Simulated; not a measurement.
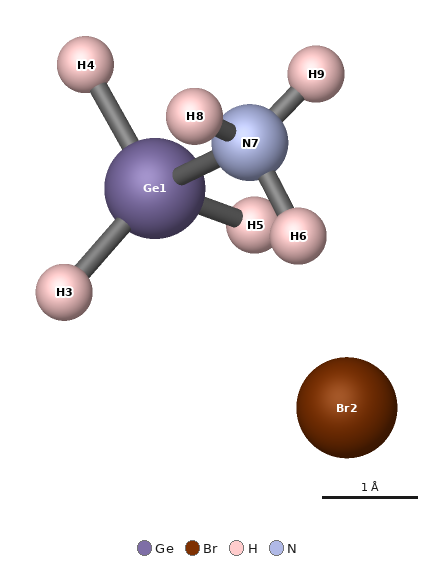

**Figure 1.** The input geometry (ball-and-stick view, seen at a tilt; atoms are numbered from 1 in the order of the input). Sticks mark near contacts. Bond lengths as drawn: Ge–H 1.52 to 1.54 Å, Ge–N 1.94 Å and H–N 1.02 to 1.13 Å.

# Single-point calculation of GeNH6Br

System: GeNH6Br.
Method: RKS PBE0-D4/def2-TZVPP.

The geometry is the product side of a reaction. The reaction was set up to form Ge1–N7 and Br2–H6 and to break Ge1–Br2 and H6–N7 (atoms counted from 1 in the order of the input); sticks are drawn by distance alone. The geometry comes from this level: PBE0-D4/def2-TZVP.

**Input**
```yaml
crystal:
  periodic: [false, false, false]
  atoms:
    - {symbol: Ge, position_ang: [-0.778858, 0.009085, -0.782891]}
    - {symbol: Br, position_ang: [2.691526, 0.050059, -0.486840]}
    - {symbol: H, position_ang: [-0.319349, -1.260594, -1.480464]}
    - {symbol: H, position_ang: [-2.275744, -0.024938, -0.427031]}
    - {symbol: H, position_ang: [-0.361920, 1.329110, -1.410385]}
    - {symbol: H, position_ang: [1.173197, -0.000417, 0.629461]}
    - {symbol: N, position_ang: [0.089201, -0.023083, 0.948508]}
    - {symbol: H, position_ang: [-0.098189, -0.864869, 1.484285]}
    - {symbol: H, position_ang: [-0.119865, 0.785747, 1.525457]}
basis:
  gaussian: {orbitals: def2-TZVPP}
hamiltonian: {xc: pbe0, dispersion: d4}
output: {orbitals: {seedname: orbitals}}
```

Run on 4 threads of Arm Neoverse V1, 23 GiB of memory available, shared host.

Run as:
```bash
dft run in.yaml --threads 4 --pin off --events-out ev --progress --plain --max-ram 9574MiB
```

**The program's output**
```
Functional definition: PBE0
  name "PBE0"
  cite "Adamo & Barone, J. Chem. Phys. 110, 6158 (1999) doi:10.1063/1.478522"
  cite "Perdew, Burke & Ernzerhof, Phys. Rev. Lett. 77, 3865 (1996) doi:10.1103/PhysRevLett.77.3865"
  parent pbe
  parameter a = 0.25
  parameter kappa = 0.804
  parameter beta = 0.06672455060314922
  exchange = (1 - a)*pbe_x(kappa = kappa, mu = beta*pi^2/3) + a*exact_x
  correlation = pbe_c(beta = beta)
1323 factors; their error is unknown
mean field evaluation 1: about -128131.5133 eV, gradient 5.0e1 eV
mean field evaluation 2: about -128128.0472 eV, gradient 6.4e1 eV
mean field evaluation 4: about -128135.8218 eV, gradient 3.1e0 eV
mean field evaluation 8: about -128135.8370 eV, gradient 3.7e-2 eV
mean field evaluation 16: about -128136.5458 eV, gradient 4.3e-5 eV
mean field -128136.54577310 eV, -4708.9312030914 hartree, gradient 4.3e-5 eV, S^2 0.000000; 0 other end points of the search recorded, 0 dependent functions left out
reference -128136.54580155 eV, -4708.9312041369 hartree; 40, 40 occupied and 171, 171 virtual orbitals, 1323 factors
Total energy: -128136.68875328 eV, -4708.9364575158 hartree
```

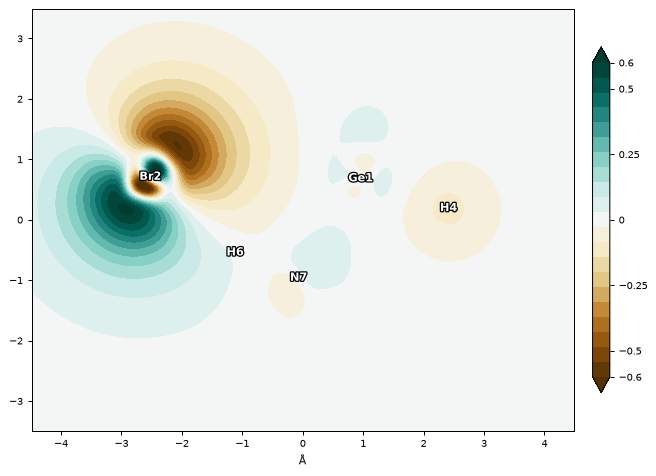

**Figure 2.** The HOMO−1 on the plane of atoms Ge1, N7 and H6 (values in Å⁻³ᐟ²; the overall sign is arbitrary). Its energy is −6.23 eV.

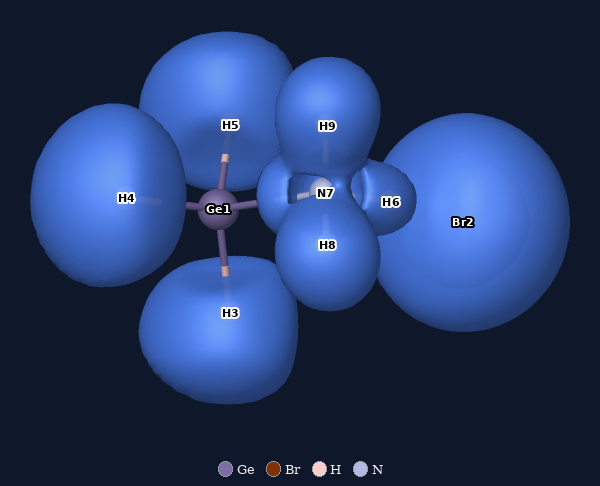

**Figure 3.** Isosurface of the ELF at 0.75 (blue), seen from the side. Only the valence region is drawn (cores and ρ < 0.01 e/Å³ removed). Values along some short contacts: Ge–N (1.94 Å): the ELF peaks at about 0.90 in the valence shell of N, 0.7 Å from its nucleus, and is about 0.50 at the midpoint.

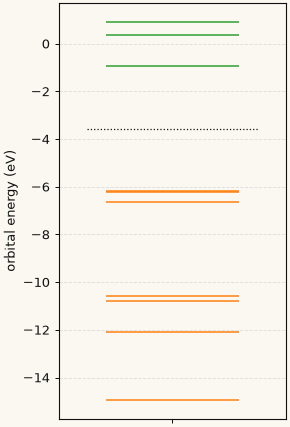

**Figure 4.** Orbital energies near the frontier; the dotted line parts filled from empty levels, and levels within 0.02 eV of each other stand side by side. Highest filled −6.20 eV, lowest empty −0.94 eV, 5.26 eV apart.

**Summary**

```csv
quantity,value
outcome,converged
total energy,−128136.6888 eV
mean-field energy,−128136.5458 eV
dispersion energy,−0.1430 eV
SCF solution under orbital rotations,stable
HOMO,−6.20 eV
LUMO,−0.94 eV
wall time,3.3 s (CPU time 12 s)
peak memory,0.64 GiB
```
